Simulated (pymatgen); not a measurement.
# SiO₂ in two crystal structures

SiO₂ is shown here in two structures: tetragonal I4̄2d with a = 4.748 Å and c = 7.488 Å, and trigonal P3₁21 with a = 4.916 Å and c = 5.409 Å. Both X-ray powder patterns were calculated from the crystal structure from 0° to 20° for Mo Kα radiation (0.7107 Å) (kinematic theory, neutral, spherical atoms, the atoms at rest). Lines under 1 % of the strongest are left out.

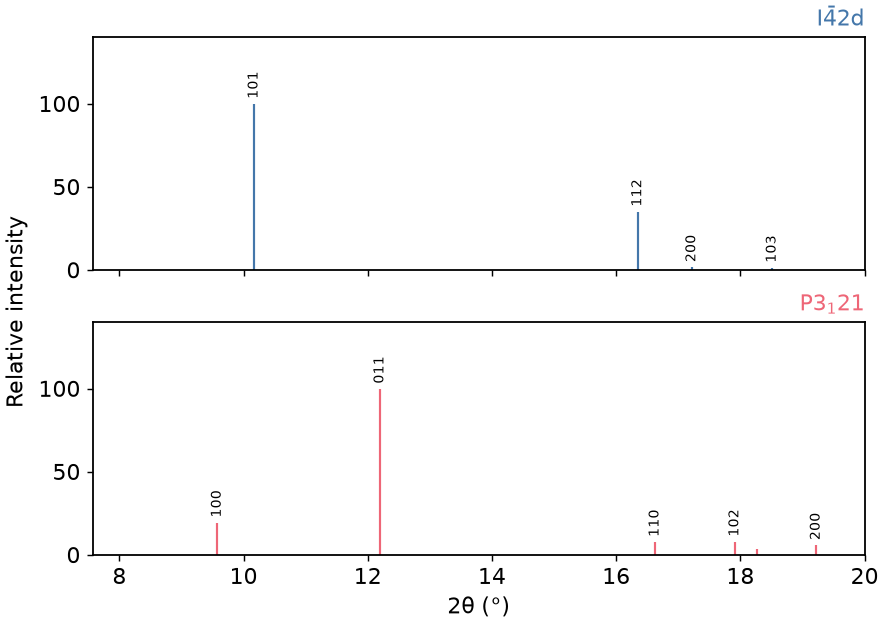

A line at 12.20° (100 %) points to P3₁21: I4̄2d has none within 0.6° of it. The I4̄2d form takes 14.1 Å³ an atom, the P3₁21 form 12.6 Å³. The simulation doesn't tell which of the two is stable.

Wall times of the underlying runs (pymatgen, X-ray powder pattern, SiO2): 2 runs, 2.4 to 2.5 s each, on 1 thread of Arm Neoverse N1, shared host.
